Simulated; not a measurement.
## Run report: C2H7Cl4NSn, single-point calculation

C2H7Cl4NSn, computed with RKS PBE0-D4/def2-TZVPP.

The geometry is a transition state. The reaction was set up to form Sn1–N7 and Cl2–H6 and to break Sn1–Cl2 and H6–N7 (atoms counted from 1 in the order of the input); sticks are drawn by distance alone. The geometry comes from this level: PBE0-D4/def2-TZVP.

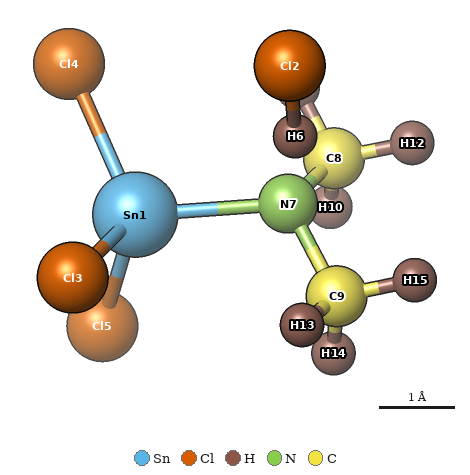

Figure 1. The structure as given in the input (ball-and-stick view, seen at a tilt; atoms are numbered from 1 in the order of the input). Sticks mark near contacts. Bond lengths as drawn: Cl–H 1.45 Å, Cl–Sn 2.28 to 2.31 Å, C–H 1.09 Å, C–N 1.46 Å and N–Sn 2.06 Å.

**Input**
```yaml
crystal:
  periodic: [false, false, false]
  atoms:
    - {symbol: Sn, position_ang: [-0.862580, -0.609768, 1.428277]}
    - {symbol: Cl, position_ang: [2.585313, -1.393462, 0.430758]}
    - {symbol: Cl, position_ang: [-1.111648, -2.875575, 1.339828]}
    - {symbol: Cl, position_ang: [0.119959, 0.119220, 3.353995]}
    - {symbol: Cl, position_ang: [-2.949176, 0.360219, 1.259930]}
    - {symbol: H, position_ang: [1.412183, -0.629676, 0.040014]}
    - {symbol: N, position_ang: [0.215271, 0.043772, -0.198537]}
    - {symbol: C, position_ang: [0.490603, 1.479422, -0.181013]}
    - {symbol: C, position_ang: [-0.320162, -0.416596, -1.478588]}
    - {symbol: H, position_ang: [-0.410708, 2.077286, -0.350294]}
    - {symbol: H, position_ang: [0.938274, 1.760765, 0.773614]}
    - {symbol: H, position_ang: [1.213372, 1.702921, -0.970663]}
    - {symbol: H, position_ang: [-0.460116, -1.498569, -1.456488]}
    - {symbol: H, position_ang: [-1.269241, 0.067596, -1.730179]}
    - {symbol: H, position_ang: [0.408555, -0.187653, -2.260755]}
basis:
  gaussian: {orbitals: def2-TZVPP}
hamiltonian: {xc: pbe0, dispersion: d4}
output: {orbitals: {seedname: orbitals}}
```

Machine: 4 CPU threads and a GPU, shared host.

Launch command:
```bash
dft run in.yaml --threads 4 --pin off --events-out ev --progress --plain --max-ram 66560MiB --backend cuda --devices 0, --max-vram 37GiB
```

**Output**
```
Functional definition: PBE0
  name "PBE0"
  cite "Adamo & Barone, J. Chem. Phys. 110, 6158 (1999) doi:10.1063/1.478522"
  cite "Perdew, Burke & Ernzerhof, Phys. Rev. Lett. 77, 3865 (1996) doi:10.1103/PhysRevLett.77.3865"
  parent pbe
  parameter a = 0.25
  parameter kappa = 0.804
  parameter beta = 0.06672455060314922
  exchange = (1 - a)*pbe_x(kappa = kappa, mu = beta*pi^2/3) + a*exact_x
  correlation = pbe_c(beta = beta)
2689 factors; their error is unknown
mean field evaluation 1: about -59578.2152 eV, gradient 6.1e1 eV
mean field evaluation 2: about -59566.9402 eV, gradient 9.2e1 eV
mean field evaluation 4: about -59586.5081 eV, gradient 5.2e0 eV
mean field evaluation 8: about -59586.5610 eV, gradient 1.9e-1 eV
mean field evaluation 16: about -59586.7491 eV, gradient 5.2e-4 eV
mean field -59586.74907364 eV, -2189.7726391069 hartree, gradient 5.7e-5 eV, S^2 0.000000; 0 other end points of the search recorded, 0 dependent functions left out
reference -59586.74911408 eV, -2189.7726405934 hartree; 58, 58 occupied and 351, 351 virtual orbitals, 2689 factors
Total energy: -59587.26532770 eV, -2189.7916110938 hartree
```

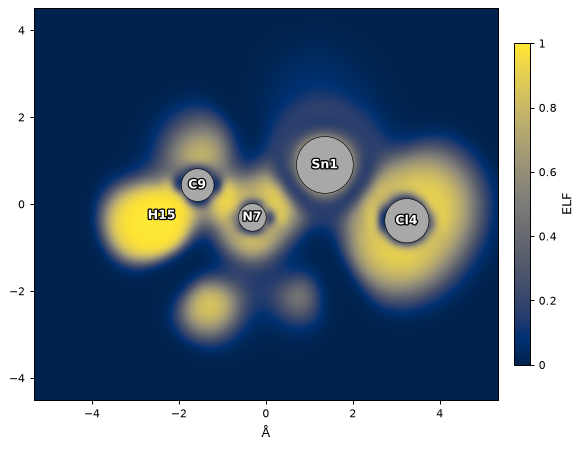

Figure 2. ELF on the plane of atoms Sn1, N7 and C9. Grey discs, where drawn, cover atomic cores. Atoms in the plane: Sn, Cl, N, C and H. Sn–N (2.06 Å): the ELF peaks at about 0.90 in the valence shell of N, 0.6 Å from its nucleus, and drops to about 0.20 between the two atoms. Sn–Cl (2.28 Å): the ELF peaks at about 0.80 in the valence shell of Cl, 0.9 Å from its nucleus, and drops to about 0.20 between the two atoms.

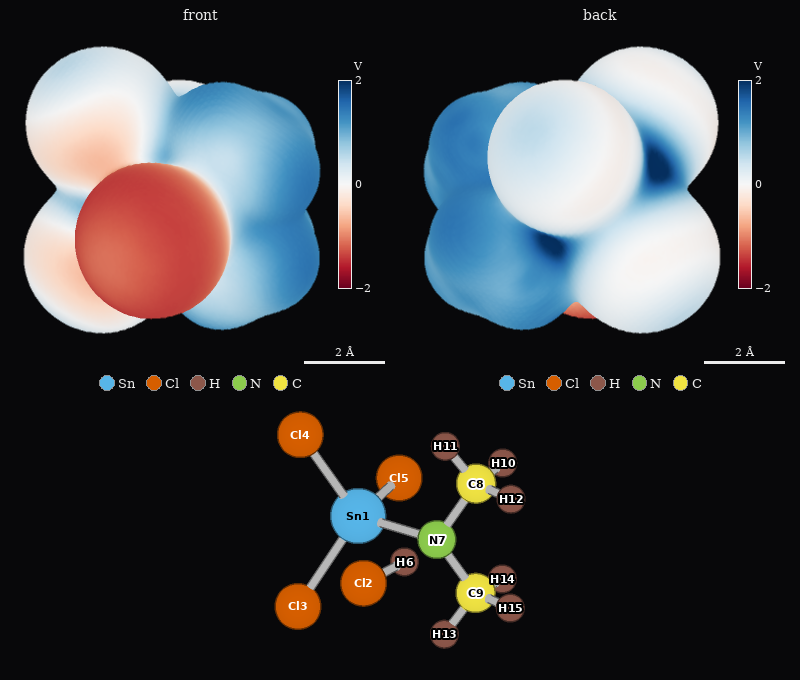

Figure 3. The electrostatic potential painted on the density surface at 0.002 e/bohr³, seen at a tilt and from behind; red is negative and blue positive. The bare structure is drawn below in the same view.

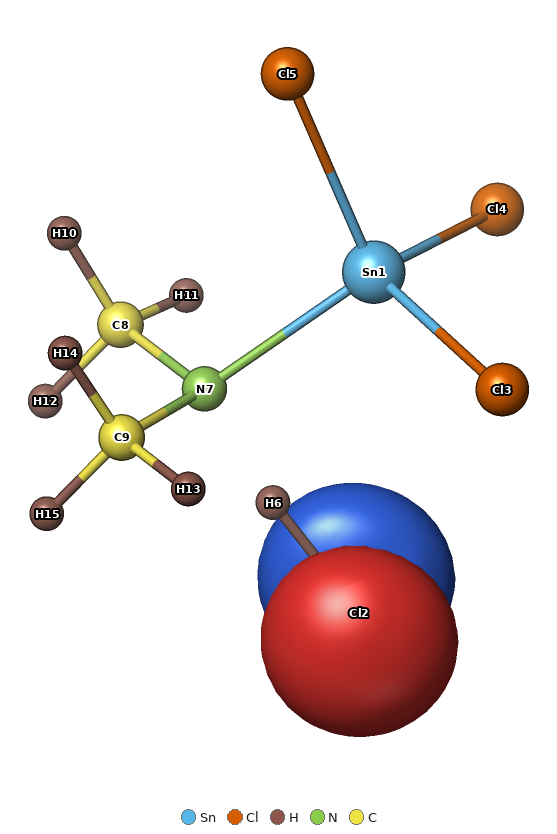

Figure 4. The HOMO−1 at ±0.2 Å⁻³ᐟ² (blue and red are the two phases), seen at an oblique angle. Its energy is −7.83 eV.

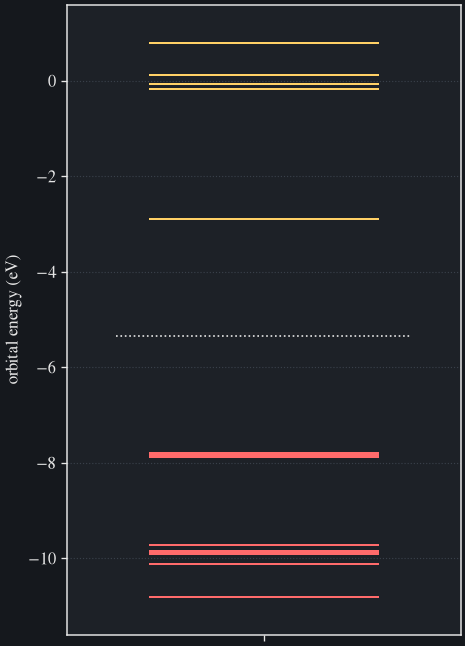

Figure 5. Orbital energies near the frontier; the dotted line parts filled from empty levels, and levels within 0.02 eV of each other stand side by side. Highest filled −7.80 eV, lowest empty −2.89 eV, 4.91 eV apart.

**Summary**

```csv
quantity,value
outcome,converged
total energy,−59587.2653 eV
mean-field energy,−59586.7491 eV
dispersion energy,−0.5162 eV
SCF solution under orbital rotations,stable
HOMO,−7.80 eV
LUMO,−2.89 eV
wall time,4.5 s (CPU time 4.7 s)
peak memory,0.9 GiB
```

Hardware: one NVIDIA H100 GPU, with 4 threads of AMD EPYC 7R13. The machine and GPU were shared, and the program was a development build.
